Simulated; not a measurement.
# λ, α²F and ρ(T) of SnPt3 (Pm-3m), part 4 of 6

How good a conductor is SnPt3 (Pm-3m) when only phonons scatter, and how much computing does the answer need?

DFT PBEsol, scalar-relativistic, plane waves, PAW.

So far, coupling constant λ: step 4 (coupling and resistivity: q 2×2×2, k 4×4×4, scattering 8×8×8) 0.208; step 6 (k-mesh 6×6×6, occupations Fermi-Dirac, smearing width 0.25 eV) 0.213. Also resistivity at 300 K (μΩ cm): step 4 40.8; step 6 41.6. The relaxed cell has a = 4.006 Å (conventional setting).

**7. Coupling and resistivity: shifted k mesh**

The k mesh is shifted off the zone centre.

input.yaml reads:

```yaml
crystal:
  lattice:
    - [4.0063054515, 0.0, 0.0]
    - [0.0, 4.0063054515, 0.0]
    - [0.0, 0.0, 4.0063054515]
  atoms:
    - { symbol: Sn, position: [0.0, 0.0, 0.0] }
    - { symbol: Pt, position: [0.0, 0.5, 0.5] }
    - { symbol: Pt, position: [0.5, 0.0, 0.5] }
    - { symbol: Pt, position: [0.5, 0.5, 0.0] }
kpoints:
  mp_grid: { grid: [4, 4, 4], shift: [0.5, 0.5, 0.5] }
hamiltonian:
  xc: pbesol
scf:
  occupations: { method: methfessel_paxton, width: 0.2 }
output:
  eigenvalues: true
phonons:
  method: dfpt
  qmesh: [2, 2, 2]
  temperatures: { t_max: 1000, t_step: 50 }
  qpath:
    path:
      - [[0.0, 0.0, 0.0], [0.0, 0.5, 0.0], [0.5, 0.5, 0.0], [0.0, 0.0, 0.0], [0.5, 0.5, 0.5], [0.0, 0.5, 0.0]]
      - [[0.5, 0.5, 0.5], [0.5, 0.5, 0.0]]
    npoints: 10
  electrical_resistivity:
    mesh: [8, 8, 8]
    temperatures: [20.0, 50.0, 77.0, 100.0, 150.0, 200.0, 300.0, 400.0, 600.0, 800.0]
  superconductivity: { mesh: [8, 8, 8], eliashberg_equations: false }
  electron_occupations: "off"
```

The run is started by

```
$ dft run input.yaml --threads 4 --pin off --max-ram 10240MiB --backend cpu --events-out ev --progress --plain --runs-dir out
```

Numbers of over 12 decimals in the logs are rounded to 6 here.

The log of the run:

```text
[the first part of the log is left out]
  E_hartree    = 2153.498408
  E_xc         = -1161.499959
  E_vxc        = -1006.262296  (∫ρ·V_xc dr)
  E_paw        = -32020.068696  (= ΣΔE_a)
  E_vpaw       = -1236.604621  (= ΣTr[D̂ρ^β])
  E_aug_tail   = 0.000592  (compensation charges beyond the density's cutoff)
  E_ewald      = -9573.556691
  E_core_change = 1.145783  (= ΣΔE_core)
  E_smearing   = -0.002032  (= −TS)
  E_closure    = -0.000000  (closes the sum)
  Σ components = -43102.761207   (vs F -43102.761207, Δ=0.00e0)
--- Band table (eV) ---
  k-point 0: bands = ["-77.0814", "-77.0606", "-77.0606", "-31.4154", "-31.3853", "-31.3853", "-31.2937", "-31.2937", "-31.2706", "-31.1878", "-31.1471", "-31.1471", "-0.4381", "-0.4381", "-0.4288", "-0.4279", "-0.4279", "9.9189", "14.5581", "15.6527", "15.6821", "15.6821", "16.0077", "16.0077", "17.5245", "18.4421", "18.4421", "19.4139", "19.4139", "19.9439", "19.9439", "20.3827", "20.4446", "21.3496", "22.1759", "22.1759", "25.8073", "27.2333", "27.2333", "28.5088", "29.8311"]
  k-point 1: bands = ["-77.0763", "-77.0656", "-77.0605", "-31.3932", "-31.3565", "-31.3497", "-31.3210", "-31.2839", "-31.2560", "-31.2476", "-31.1654", "-31.1599", "-0.4297", "-0.4285", "-0.4232", "-0.4210", "-0.4059", "11.1364", "13.8903", "15.3749", "15.7954", "16.1966", "16.2721", "16.6538", "17.3778", "17.6990", "17.7695", "18.7047", "18.8495", "19.0226", "19.5710", "19.8514", "20.0139", "21.0692", "22.8851", "23.7900", "25.0188", "25.8811", "27.4901", "29.2615", "30.3680"]
  k-point 2: bands = ["-77.0722", "-77.0663", "-77.0640", "-31.4056", "-31.3779", "-31.3443", "-31.3197", "-31.2824", "-31.2681", "-31.2114", "-31.1903", "-31.1375", "-0.4399", "-0.4240", "-0.4235", "-0.4143", "-0.3890", "11.9602", "14.2787", "14.8324", "16.0388", "16.2425", "16.4435", "16.8852", "17.0892", "17.3445", "17.8283", "18.6726", "18.9109", "18.9849", "19.2644", "19.4409", "20.0245", "20.3566", "22.2129", "22.7595", "24.4608", "27.3461", "27.5896", "28.7612", "30.6116"]
  k-point 3: bands = ["-77.0699", "-77.0663", "-77.0663", "-31.4324", "-31.3966", "-31.3966", "-31.3899", "-31.2157", "-31.2157", "-31.2077", "-31.1418", "-31.1418", "-0.4416", "-0.4416", "-0.4406", "-0.3925", "-0.3925", "11.9541", "14.4233", "15.3489", "15.3489", "16.7578", "17.0592", "17.0592", "17.4677", "17.4677", "17.8477", "18.3822", "19.0004", "19.0004", "19.5670", "19.5670", "20.4377", "21.1268", "21.4715", "21.4715", "23.3431", "25.1838", "25.1838", "27.3944", "33.0305"]
--- Phonons (Γ-DFPT): 3 representative perturbations + reference (Σ response iterations 15) ---
  ASR residual: 1.907e-5 → 0.000e0 eV/Å²; symmetrization residual: 2.971e-7 eV/Å²
  ASR residual per site (eV/Å²): 1.91e-5 1.63e-5 1.63e-5 1.63e-5
  Γ frequencies (cm⁻¹): 0.00 0.00 0.00 89.46 89.46 89.46 102.37 102.37 102.37 173.61 173.61 173.61
--- Phonons (arbitrary-q DFPT): 4 irreducible q on the 2×2×2 mesh ---
  q = [0.0000, 0.0000, 0.0000] (star 1, of the zone-centre solve; hermiticity 6.07e-8, symmetrization 2.22e-12): -0.00 -0.00 -0.00 89.46 89.46 89.46 102.37 102.37 102.37 173.61 173.61 173.61
  q = [0.0000, 0.0000, -0.5000] (star 3, 7 solved perturbations in 52 linear systems a pass and spin channel, the states on 8 of 64 k-point pairs; hermiticity 5.62e-8, symmetrization 1.98e-12): 66.85 66.85 71.93 71.93 89.12 113.77 118.03 138.08 138.08 147.40 147.40 168.14
  q = [0.0000, -0.5000, -0.5000] (star 3, 7 solved perturbations in 52 linear systems a pass and spin channel, the states on 8 of 64 k-point pairs; hermiticity 7.79e-8, symmetrization 4.75e-13): 34.02 77.41 77.41 83.46 93.69 93.69 111.91 131.94 146.39 158.40 158.60 158.60
  q = [-0.5000, -0.5000, -0.5000] (star 1, 3 solved perturbations in 20 linear systems a pass and spin channel, the states on 8 of 64 k-point pairs; hermiticity 5.65e-8, symmetrization 2.27e-12): -14.00 -14.00 -14.00 77.06 77.06 77.06 77.10 77.10 178.72 178.72 178.72 181.66
  sum rule: each row above includes the acoustic sum rule's correction from the zone centre's row sums; it moved no ω² by more than (0.21 cm⁻¹)²
  mesh force constants: q→R imaginary residual 1.29e-17; ASR residual 1.907e-5 → 0.000e0 eV/Å²; symmetrization residual 7.994e-15 eV/Å²
  interpolated dispersion: 62 rows × 12 modes
  density of states and harmonic sums: on the 16×16×16 q-mesh, interpolated from the force constants of a 2×2×2 supercell (no non-analytic term)
  largest difference from the sums on the solved wave vectors: F 2.03e-1 eV, S 2.67e-4 and C_V 6.39e-5 eV/K
  zero-point energy: 0.080136 eV/cell   skipped modes (ω ≤ 0): 10, of them read as no rigid motion or as one in doubt: 7 (8.057e-3 modes/cell left out, lowest -14.00 cm⁻¹)   left out of the sums: 7.32e-4 of the cell's modes: C_V's classical limit lies that fraction below 3 k_B per atom; for a crystal, a wire or a layer, F and S can be off by more, and a phonons.interpolated_qmesh denser along its periods is the remedy for the sampling
Error: electrical resistivity: the mode of lowest frequency at the wavevector [-0.5000, -0.5000, -0.5000] is imaginary, -14.00 cm⁻¹ (written negative): the force constants describe an unstable lattice; relax the structure, enlarge phonons.supercell (under dfpt, kpoints.mp_grid), or, with a block electrical_resistivity or superconductivity, name a file of force constants under which the crystal is stable (phonons.electron_phonon_force_constants)
The harmonic force constants that this run solved are whole in <dir>
```

The job ended after 19 s (4 threads of Arm Neoverse V2, shared host; peak memory 0.52 GiB).

The run ended with an error.

The program's message: “electrical resistivity: the mode of lowest frequency at the wavevector [-0.5000, -0.5000, -0.5000] is imaginary, -14.00 cm⁻¹ (written negative): the force constants describe an unstable lattice; relax …”

The run stops because a mode is imaginary on the scattering mesh, where no scattering rate is defined; denser k meshes, other smearings and, between solved wavevectors, finer q meshes show whether the instability is real.

**8. Resistivity: shifted k mesh, Fermi–Dirac smearing of 0.25 eV**

A wider smearing, here an electronic temperature near 2,900 K, can hold a lattice whose soft mode comes from sharp features of the Fermi surface; what follows then describes hot electrons.

Changes to input.yaml since step 7:

```diff
@@ -15,3 +15,3 @@
 scf:
-  occupations: { method: methfessel_paxton, width: 0.2 }
+  occupations: { method: fermi_dirac, width: 0.25 }
 output:
```

The log of the run:

```text
[...]
Crystal: 4 atoms, lattice volume = 64.303 Å³
Basis set: ecut = 420 eV, 1237 PW (Γ), exchange–correlation on 54×54×54 points (8 copies of the dense FFT grid, shifted against one another)
Bands: 43, of which v1, the nominal top of the filled ones, is band 34 counted from 1 (33 counted from 0)
Symmetry: 48 space group operations
k-points: 4 of 64
[...]
SCF iter   1: F=—  HF=-43102.954998 eV  |F-HF|=—  |Δ(HF+E_count)|=         —  Δρ=6.39e-3  dr2=2.67e-2  ethr=1.77e-3  ⟨swp⟩=7.2  Hψ=676  notcnv=0
[...]
SCF iter  10: F=-43102.948578 eV  HF=-43102.948578 eV  |F-HF|=1.46e-11  |Δ(HF+E_count)|=  1.46e-11  Δρ=2.24e-8  dr2=3.11e-13  ethr=1.00e-12  ⟨swp⟩=5.0  Hψ=620  notcnv=0
SCF 1 converged in 10 iterations: F = -43102.948578 eV  dr2 = 3.11e-13
[...]
k-points: 10 of 64
[...]
SCF iter   9: F=-43102.991196 eV  HF=-43102.991196 eV  |F-HF|=4.37e-11  |Δ(HF+E_count)|=  1.46e-11  Δρ=6.52e-8  dr2=2.61e-12  ethr=1.00e-12  ⟨swp⟩=3.0  Hψ=922  notcnv=0
SCF 2 converged in 9 iterations: F = -43102.991196 eV  dr2 = 2.61e-12
[...]
SCF iter   1: F=—  HF=-43102.954998 eV  |F-HF|=—  |Δ(HF+E_count)|=         —  Δρ=6.39e-3  dr2=2.67e-2  ethr=1.77e-3  ⟨swp⟩=7.2  Hψ=676  notcnv=0
[...]
SCF iter  10: F=-43102.948578 eV  HF=-43102.948578 eV  |F-HF|=1.46e-11  |Δ(HF+E_count)|=  1.46e-11  Δρ=2.20e-8  dr2=3.05e-13  ethr=1.00e-12  ⟨swp⟩=2.2  Hψ=316  notcnv=0
SCF 3 converged in 10 iterations: F = -43102.948578 eV  dr2 = 3.05e-13
[...]
SCF converged after 10 iterations
Free energy (F): -43102.948578 eV
[...]
Internal energy: -43102.588603 eV  (E = F + TS)
E sigma→0 (E₀):  -43102.768591 eV
Entropy (-TS):   -0.359974 eV (-89.994 meV/atom)
Fermi energy:    21.431776 eV
[...]
--- Band table (eV) ---
  k-point 0: bands = [... 30 lower, 19.9104, 20.3626, 20.4454, 21.3161, 22.1581, 22.1581, 25.8114, 27.2292, ... 5 higher]
  k-point 1: bands = [... 30 lower, 19.5476, 19.8265, 19.9878, 21.0343, 22.8825, 23.7864, 25.0173, 25.8699, ... 5 higher]
  k-point 2: bands = [... 30 lower, 19.2470, 19.4213, 20.0100, 20.3259, 22.1885, 22.7448, 24.4648, 27.3423, ... 5 higher]
  k-point 3: bands = [... 30 lower, 19.5480, 19.5480, 20.4247, 21.0972, 21.4545, 21.4545, 23.3451, 25.1612, ... 5 higher]
[...]
ASR residual: 1.751e-4 → 0.000e0 eV/Å²; symmetrization residual: 3.621e-7 eV/Å²
  ASR residual per site (eV/Å²): 5.54e-5 1.75e-4 1.75e-4 1.75e-4
[...]
--- Phonons (arbitrary-q DFPT): 4 irreducible q on the 2×2×2 mesh ---
[...]
interpolated dispersion: 62 rows × 12 modes
[...]
--- Electrical resistivity: potentials and phonons of a 2×2×2 supercell ---
[...]
at the Fermi level of each mesh (of a tensor a third of its trace):
[...]
8×8×8                     0.5134              2.5000    0.1998    0.2201           8.033
          4×4×4                    17.2854              2.2602    0.7513    9.4041          17.790
  resistivity on the deck's mesh, µΩ·cm:
[...]
20.00     5.0091e-1              no     5.0092e-1     5.0091e-1     5.0091e-1       7.9454e-1         5.0665e-1
     50.00      4.2254e0              no      4.2254e0      4.2254e0      4.2254e0        5.0191e0          4.2893e0
     77.00      8.2578e0              no      8.2578e0      8.2578e0      8.2578e0        9.3186e0          8.4488e0
    100.00      1.1606e1              no      1.1606e1      1.1606e1      1.1606e1        1.2928e1          1.1904e1
    150.00      1.8622e1              no      1.8622e1      1.8622e1      1.8622e1        2.0640e1          1.9130e1
    200.00      2.5483e1              no      2.5484e1      2.5483e1      2.5483e1        2.8422e1          2.6188e1
    300.00      3.9238e1              no      3.9238e1      3.9238e1      3.9238e1        4.4936e1          4.0227e1
    400.00      5.3238e1              no      5.3239e1      5.3238e1      5.3238e1        6.3104e1          5.4402e1
    600.00      8.1184e1              no      8.1185e1      8.1184e1      8.1184e1        1.0172e2          8.2311e1
    800.00      1.0656e2              no      1.0656e2      1.0656e2      1.0656e2        1.3931e2          1.0728e2
[...]
vibrations of 8 cells: unjudged by the run; compare a larger repeat
[...]
--- Superconductivity: potentials and phonons of a 2×2×2 supercell ---
[...]
mesh         λ    ħω_log (meV)  μ* declared at (meV)
          8×8×8    0.1998           8.033               10.031
          4×4×4    0.7513          17.790               19.426
  λ by the species' shares of the modes' patterns: Sn 0.0239, Pt 0.1759
[...]
0.08      0.001         0.001             -             -             -             -              -
      0.10      0.000         0.000             -             -             -             -              -
      0.12      0.000         0.000             -             -             -             -              -
      0.13      0.000         0.000             -             -             -             -              -
      0.14      0.000         0.000             -             -             -             -              -
      0.16      0.000         0.000             -             -             -             -              -
      0.20          -             -             -             -             -             -              -
[...]
vibrations of 8 cells: unjudged by the run; compare a larger repeat
[...]
```

The job ended after 33 s (4 threads; peak memory 0.85 GiB; 1.9 min of CPU time).

A gap read on the k-mesh alone can miss the band edges.

This step gave:

| Property | Result |
| --- | --- |
| gap by band count | 0.1384 eV |
| metallic on mesh | no |
| gap on the k-mesh | 0.1384 eV |
| direct gap on mesh | 0.3573 eV |
| VBM k | 0.125, 0.125, 0.125 |
| CBM k | 0.375, 0.375, 0.375 |
| zero point energy | 0.08069 eV/cell |
| highest frequency, solved or plainly interpolated | 180.2 cm⁻¹ |
| resistivity at 300 K | 39.24 μΩ cm |
| coupling constant λ | 0.1998 |
| density of states at the Fermi level | 0.5134 states/eV a spin and cell |
| log mean phonon energy ħω_log | 8.033 meV |
| transport coupling constant λ_tr | 0.2201, 0.2201, 0.2201 (xx, yy, zz) |
| Drude plasma energy | 2.5, 2.5, 2.5 eV (xx, yy, zz) |
| resistivity times mean free path | 33.79, 33.79, 33.79 × 10⁻¹⁶ Ω m² (xx, yy, zz) |
| second-moment phonon energy ħω₂ | 10.03 meV |

The Eliashberg function α²F has structure finer than the step of the table below, so its rows give means over 2 meV, whole bins alone (the curve runs from 0.087 to 22.3 meV). Peaks (meV: height): α²F 5.5: 0.108, 8.3: 0.0575, 10.7: 0.163, 11.3: 0.201, 20.9: 0.0891; α²F tr 5.5: 0.140, 8.3: 0.0624, 11.3: 0.24, 20.7: 0.0669.

Eliashberg function α²F against phonon energy; means over each step:

```tsv
phonon energy (meV)	α²F	α²F tr
2	0.00148	7.6e-4
4	0.0353	0.0443
6	0.0663	0.0747
8	0.0419	0.0438
10	0.0677	0.0766
12	0.123	0.122
14	0.0501	0.0504
16	0.0208	0.0280
18	0.00800	0.00934
20	0.0341	0.0360
```

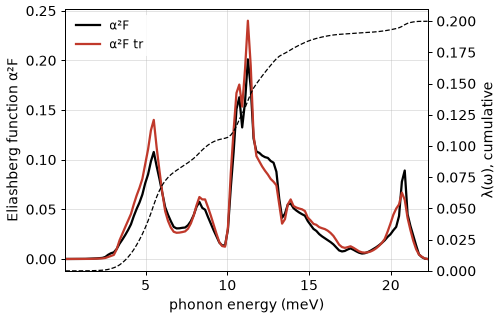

Eliashberg function α²F, plotted against phonon energy. The dashed line is the running λ.

Resistivity, by row:

```tsv
T (K)	ρ_xx (μΩ cm)	ρ_yy	ρ_zz	ρ by Ziman's lowest order, mean	ρ by relaxation times, mean	within 2 % of the coarser mesh
20	0.5009	0.5009	0.5009	0.7945	0.5067	no
50	4.225	4.225	4.225	5.019	4.289	no
77	8.258	8.258	8.258	9.319	8.449	no
100	11.61	11.61	11.61	12.93	11.9	no
150	18.62	18.62	18.62	20.64	19.13	no
200	25.48	25.48	25.48	28.42	26.19	no
300	39.24	39.24	39.24	44.94	40.23	no
400	53.24	53.24	53.24	63.1	54.4	no
600	81.18	81.18	81.18	101.7	82.31	no
800	106.6	106.6	106.6	139.3	107.3	no
```

By its own test the run is not converged in the mesh. λ = 0.200 and 39.2 μΩ cm at 300 K, against 0.208 and 40.8 in the run with q 2×2×2, k 4×4×4, scattering 8×8×8 (-4.0 % and -3.9 %). The run's own test puts 27 % between its two finest meshes on the component of the resistivity at 300 K that moves most, more than that change; on the next coarser mesh the mean ρ changes by +2.7 % between the two runs, against -3.9 % on the finest. By the run's own test λ moves by 276 % between its two finest scattering meshes. A wide smearing, an electronic temperature of thousands of kelvin, holds the lattice stable and may only mask the instability.

(Continued in part 5 of 6.)

[Logs are printed without paths, hosts, clocks, repeated set-up lines and the standing remarks that a program may print on its own settings, such as how far it seeks lower states.]

[Hosts, paths, dates, database ids (printed as entryN), source tags and the programs' standing remarks are cut or masked in the printed files.]
